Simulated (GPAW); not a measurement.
# WSe2 (P6_3/mmc): changed settings of a GW run in GPAW

What do changed inputs do to GW on WSe2 (P6_3/mmc)?

Program: GPAW 26.7.0. Level of theory: PBE and many-body steps on it, plane waves. Results are calculated unless marked as measured.

The database entry behind the starting cell differs from later determinations by our own check (a about 0.2 % long), so it need not match the best structure at ambient conditions.

### Step 1. Set-up

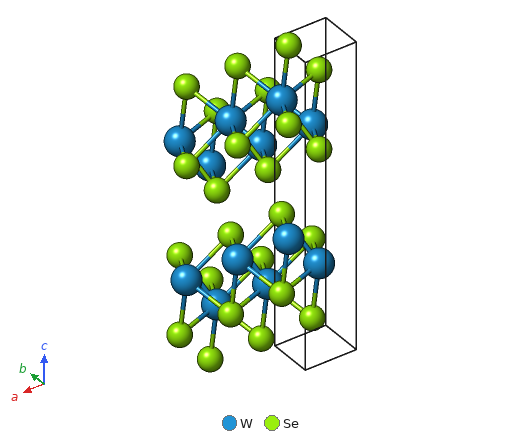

Start, viewed from a free direction; tungsten blue, selenium green. 3×2×1 cells are drawn.

As a file:

```
W Se
1.0
     3.29000    0.00000    0.00000
    -1.64500    2.84922    0.00000
     0.00000    0.00000   12.97000
W Se
2 4
Direct
  0.33333 0.66667 0.25000
  0.66667 0.33333 0.75000
  0.33333 0.66667 0.62100
  0.66667 0.33333 0.12100
  0.33333 0.66667 0.87900
  0.66667 0.33333 0.37900
```

The cell and positions come from the Crystallography Open Database and are kept as given unless a step says otherwise. Spin-orbit coupling is left out unless a step names it.

### Step 2. Base

This step: GPAW 26.7.0; G0W0 on PBE, plane waves, PAW.

G0W0 replaces the xc potential by the self-energy, built once from these orbitals. Only a window of levels is corrected, while the sums run over the empty bands that the input names.

The input, run.py:

```python
import json
import numpy as np
from gpaw.mpi import world
from gpaw.response.g0w0 import G0W0

gw = G0W0('full.gpw',
    filename='gw',
    kpts=[0, 2, 4],
    bands=(24, 28),
    ecut=100,
    nbands=276,
    integrate_gamma='WS',
    mpa={'npoles': 4, 'wrange': [0, 40], 'varpi': 20.0, 'eta0': 0.01, 'eta_rest': 1.0, 'alpha': 1})
gw.calculate()
res = {mode: {k: v for k, v in r.items() if k != 'sigma_eskwn'}
       for mode, r in gw.all_results.items()}

if world.rank == 0:
    with open('result.json', 'w') as f:
        json.dump(res, f, default=lambda x: x.tolist())
```

The run is started by

```
> mpirun -n 4 gpaw python run.py
```

Numbers of over 12 decimals in the logs are rounded to 6 here.

What it wrote:

```text
Using integrator: PointIntegrator
FrequencyGridDescriptor(from 0.000+0.010j to 40.000+20.000j eV, 8 points)
Nonperiodic BCs:  [False False False]
Using integrator: PointIntegrator
FrequencyGridDescriptor(from 0.000+0.010j to 40.000+20.000j eV, 8 points)
Nonperiodic BCs:  [False False False]
  ___  _ _ _
 |   || | | |
 | | || | | |
 |__ ||_____|
 |___|

BZ k-points: Symmetries present (total): 12

  [... matrices ...]
36 k-points: 6 x 6 x 1 Monkhorst-Pack grid + [1/12,1/12,0.000000]
7 k-points in the irreducible part of the Brillouin zone
       k-points in crystal coordinates                weights
   0:     0.00000000    0.00000000    0.00000000          1/36
   1:     0.16666667    0.00000000    0.00000000          6/36
   2:     0.33333333   -0.16666667    0.00000000          6/36
   3:     0.33333333    0.00000000    0.00000000          6/36
   4:     0.33333333    0.33333333    0.00000000          2/36
   5:     0.50000000    0.33333333    0.00000000         12/36
   6:     0.50000000    0.50000000    0.00000000          3/36

Distributing spins, k-points and bands (1 x 3 x 4) over 4 processes
Number of blocks: 1

Quasi particle states:
k-points (IBZ indices): [0, 2, 4]
Band range: (24, 28)
  [... matrices ...]
Computational parameters:
Plane wave cut-off: 100 eV
Number of bands: 276
Coulomb cutoff: None
Broadening: 0.1 eV

fxc modes: GW
Kernel: RPA
Using multipole approximation:
  Number of poles: 4
  Energy range: Re(E[-1]) = 1.470 Hartree
  Imaginary range: Im(E[-1]) = 0.735 Hartree
  Imaginary shift: Im(E[1]) = 0.037 Hartree
  Imaginary Origin shift: Im(E[0])= 0.000 Hartree
Summing all q:

Calculating screened Coulomb potential
No Coulomb truncation
FrequencyGridDescriptor(from 0.000+0.010j to 40.000+20.000j eV, 8 points)
Removing empty qpoint cache files...

Calculating chi0 body with:
    Ground state adapter containing:
    Number of spins: 1
    Number of kpoints: 36
    Number of irreducible kpoints: 7
    Number of completely occupied states: 26
    Number of partially occupied states: 26
    Occupied states memory: 8.2265625 M / cpu

    Linear response parametrization:
    q_c: [1.3877787807814457e-17, 1.3877787807814457e-17, 0.0]
    Number of frequency points: 8
    Planewave cutoff: 100.0
    Number of bands: 276
    Number of planewaves: 291
    Broadening (eta): 1e-06
    comm.size: 4
    kncomm.size: 4
    blockcomm.size: 1

    Memory estimate of potentially large arrays:
        chi0_wGG: 10.337036 M / cpu
Integrating chi0 body.

Symmetries of q_c:
    Direct symmetries (Uq -> q): 12
    Indirect symmetries (TUq -> q): 0
In total 12 allowed symmetries.

  [... matrices ...]
7 groups of equivalent kpoints. 80.555556% reduction.

Integral kind: response function
Integrating chi0 head and wings.

Symmetries of q_c:
    Direct symmetries (Uq -> q): 12
    Indirect symmetries (TUq -> q): 0
In total 12 allowed symmetries.

  [... matrices ...]
7 groups of equivalent kpoints. 80.555556% reduction.

Integral kind: response function wings

Calculating chi0 body with:
    Ground state adapter containing:
    Number of spins: 1
    Number of kpoints: 36
    Number of irreducible kpoints: 7
    Number of completely occupied states: 26
    Number of partially occupied states: 26
[... the further q-points ...]

Results:
f:      Occupation numbers
eps:     KS-eigenvalues [eV]
vxc:     KS vxc [eV]
exx:     Exact exchange [eV]
sigma:   Self-energies [eV]
dsigma:  Self-energy derivatives
Z:       Renormalization factors
qp:      QP-energies [eV]

k-point 0 (0): (0.000, 0.000, 0.000)                GW
band       f     eps     vxc     exx   sigma  dsigma       Z      qp
                                                                   GW
  24   1.000   7.640 -15.898 -18.139   1.800  -0.297   0.771   7.300
  25   1.000   8.714 -18.769 -19.320   0.679  -0.321   0.757   8.810
  26   0.000  11.344 -18.203 -13.909  -3.644  -0.312   0.762  11.840
  27   0.000  11.344 -18.203 -13.909  -3.644  -0.312   0.762  11.840

k-point 1 (2): (0.333, -0.167, 0.000)                GW
band       f     eps     vxc     exx   sigma  dsigma       Z      qp
                                                                   GW
  24   1.000   7.563 -17.961 -19.279   1.350  -0.334   0.749   7.587
  25   1.000   7.603 -18.019 -19.358   1.352  -0.331   0.751   7.613
[...]
k-point 2 (4): (0.333, 0.333, 0.000)                GW
band       f     eps     vxc     exx   sigma  dsigma       Z      qp
                                                                   GW
[...]
25   1.000   8.504 -18.205 -18.716   0.606  -0.321   0.757   8.575
  26   0.000  10.028 -19.690 -15.623  -3.349  -0.329   0.752  10.568
  27   0.000  10.028 -19.690 -15.623  -3.349  -0.329   0.752  10.568
```

It took 5.1 min on 4 MPI ranks of Arm Neoverse V1, shared host; peak memory 1.9 GiB.

Numbers from this step:

```yaml
g0w0_gap_on_the_points_computed: 1.232 eV
least_direct_g0w0_gap_on_the_computed_points: 1.993 eV
z_at_the_valence_top: 0.7569
z_at_the_conduction_bottom: 0.7675
starting_gap_on_the_mesh: 0.9662 eV
k_of_the_valence_top: 0, 0, 0
k_of_the_conduction_bottom: 0.3333, -0.1667, 0
```

The gap on the mesh goes from 0.97 eV to 1.23 eV, a correction of +0.27 eV.

### Step 3. Number of poles

Edit run.py of step 2 so:

```diff
@@ -12,3 +12,3 @@
     integrate_gamma='WS',
-    mpa={'npoles': 4, 'wrange': [0, 40], 'varpi': 20.0, 'eta0': 0.01, 'eta_rest': 1.0, 'alpha': 1})
+    mpa={'npoles': 3, 'wrange': [0, 30], 'varpi': 20.0, 'eta0': 0.01, 'eta_rest': 1.0, 'alpha': 1})
 gw.calculate()
```

The run is started by

```
> mpirun -n 4 gpaw python run.py
```

What it wrote:

```text
Using integrator: PointIntegrator
FrequencyGridDescriptor(from 0.000+0.010j to 30.000+20.000j eV, 6 points)
Nonperiodic BCs:  [False False False]
Using integrator: PointIntegrator
FrequencyGridDescriptor(from 0.000+0.010j to 30.000+20.000j eV, 6 points)
Nonperiodic BCs:  [False False False]
  ___  _ _ _
 |   || | | |
 | | || | | |
 |__ ||_____|
 |___|

BZ k-points: Symmetries present (total): 12

  [... matrices ...]
36 k-points: 6 x 6 x 1 Monkhorst-Pack grid + [1/12,1/12,0.000000]
7 k-points in the irreducible part of the Brillouin zone
       k-points in crystal coordinates                weights
   0:     0.00000000    0.00000000    0.00000000          1/36
   1:     0.16666667    0.00000000    0.00000000          6/36
   2:     0.33333333   -0.16666667    0.00000000          6/36
   3:     0.33333333    0.00000000    0.00000000          6/36
   4:     0.33333333    0.33333333    0.00000000          2/36
   5:     0.50000000    0.33333333    0.00000000         12/36
   6:     0.50000000    0.50000000    0.00000000          3/36

Distributing spins, k-points and bands (1 x 3 x 4) over 4 processes
Number of blocks: 1

Quasi particle states:
k-points (IBZ indices): [0, 2, 4]
Band range: (24, 28)
  [... matrices ...]
Computational parameters:
Plane wave cut-off: 100 eV
Number of bands: 276
Coulomb cutoff: None
Broadening: 0.1 eV

fxc modes: GW
Kernel: RPA
Using multipole approximation:
  Number of poles: 3
  Energy range: Re(E[-1]) = 1.102 Hartree
  Imaginary range: Im(E[-1]) = 0.735 Hartree
  Imaginary shift: Im(E[1]) = 0.037 Hartree
  Imaginary Origin shift: Im(E[0])= 0.000 Hartree
Summing all q:

Calculating screened Coulomb potential
No Coulomb truncation
FrequencyGridDescriptor(from 0.000+0.010j to 30.000+20.000j eV, 6 points)
Removing empty qpoint cache files...

[...]
comm.size: 4
    kncomm.size: 4
    blockcomm.size: 1

    Memory estimate of potentially large arrays:
        chi0_wGG: 7.752777 M / cpu
Integrating chi0 body.

Symmetries of q_c:
    Direct symmetries (Uq -> q): 12
    Indirect symmetries (TUq -> q): 0
In total 12 allowed symmetries.

  [... matrices ...]
7 groups of equivalent kpoints. 80.555556% reduction.

Integral kind: response function
Integrating chi0 head and wings.

Symmetries of q_c:
    Direct symmetries (Uq -> q): 12
    Indirect symmetries (TUq -> q): 0
In total 12 allowed symmetries.

  [... matrices ...]
7 groups of equivalent kpoints. 80.555556% reduction.

Integral kind: response function wings

Calculating chi0 body with:
    Ground state adapter containing:
    Number of spins: 1
    Number of kpoints: 36
    Number of irreducible kpoints: 7
    Number of completely occupied states: 26
    Number of partially occupied states: 26
[... the further q-points ...]

Results:
f:      Occupation numbers
eps:     KS-eigenvalues [eV]
vxc:     KS vxc [eV]
exx:     Exact exchange [eV]
sigma:   Self-energies [eV]
dsigma:  Self-energy derivatives
Z:       Renormalization factors
qp:      QP-energies [eV]

k-point 0 (0): (0.000, 0.000, 0.000)                GW
band       f     eps     vxc     exx   sigma  dsigma       Z      qp
                                                                   GW
  24   1.000   7.640 -15.898 -18.139   1.812  -0.289   0.776   7.307
  25   1.000   8.714 -18.769 -19.320   0.737  -0.313   0.761   8.855
  26   0.000  11.344 -18.203 -13.909  -3.625  -0.300   0.769  11.859
[...]
k-point 1 (2): (0.333, -0.167, 0.000)                GW
band       f     eps     vxc     exx   sigma  dsigma       Z      qp
                                                                   GW
[...]
k-point 2 (4): (0.333, 0.333, 0.000)                GW
band       f     eps     vxc     exx   sigma  dsigma       Z      qp
                                                                   GW
[...]
26   0.000  10.028 -19.690 -15.623  -3.285  -0.323   0.756  10.619
  27   0.000  10.028 -19.690 -15.623  -3.285  -0.323   0.756  10.619
```

Elapsed: 4.3 min, on 4 MPI ranks; peak memory 1.9 GiB; 17 min of CPU time.

This step gave:

```yaml
g0w0_gap_on_the_points_computed: 1.195 eV
least_direct_g0w0_gap_on_the_computed_points: 1.981 eV
z_at_the_valence_top: 0.7615
z_at_the_conduction_bottom: 0.7721
starting_gap_on_the_mesh: 0.9662 eV
k_of_the_valence_top: 0, 0, 0
k_of_the_conduction_bottom: 0.3333, -0.1667, 0
```

Against G0W0 in GPAW (6×6×1 mesh, 276 bands, screening to 100 eV, multipole), the gap moves by −0.036 eV.

### Step 4. Side by side

Times are wall times on 4 MPI ranks of Arm Neoverse V1, shared host, good to a factor of about two.

| run | mesh | bands | screening cutoff (eV) | DFT gap (eV) | gap on the mesh (eV) | direct (eV) | time |
| --- | --- | --- | --- | --- | --- | --- | --- |
| base | 6×6×1 | 276 | 100 | 0.966 | 1.232 | 1.993 | 5.1 min |
| number of poles | 6×6×1 | 276 | 100 | 0.966 | 1.195 | 1.981 | 4.3 min |

### Step 5. What came out

* base: 1.232 eV
* number of poles: 1.195 eV
* known limits: not at the basis limit; no spin-orbit coupling; coarse k mesh

In words: Number of poles: −0.036 eV against base. Bands and cutoff are finite, so the gap is not at the basis limit. The miss can reach some tenths of an eV and take either sign; the mesh is an error of its own. These stock PAW sets were not made for GW; the filled d or f shell of Se and W lies in the frozen core, which bears on start and correction. In the G0W0 runs levels were corrected at 3 k points alone, so a gap called «on the mesh» is the least over those, and an edge elsewhere would be missed. The 6×6×1 mesh is coarse for this cell, which bears on the long-range parts of exchange and screening. The many-body steps are scalar-relativistic: spin-orbit coupling is not in them.

[Paths, hosts, dates, memory and timing lines, banners, echoed tables and standing remarks are left out of the program output.]

[Logs are printed without paths, hosts, clocks, repeated set-up lines and the standing remarks that a program may print on its own settings, such as how far it seeks lower states.]

[Runs of the session that timed out or met a known fault of the program may be left out.]

[Hosts, paths, dates, database ids (printed as entryN), source tags and the programs' standing remarks are cut or masked in the printed files.]
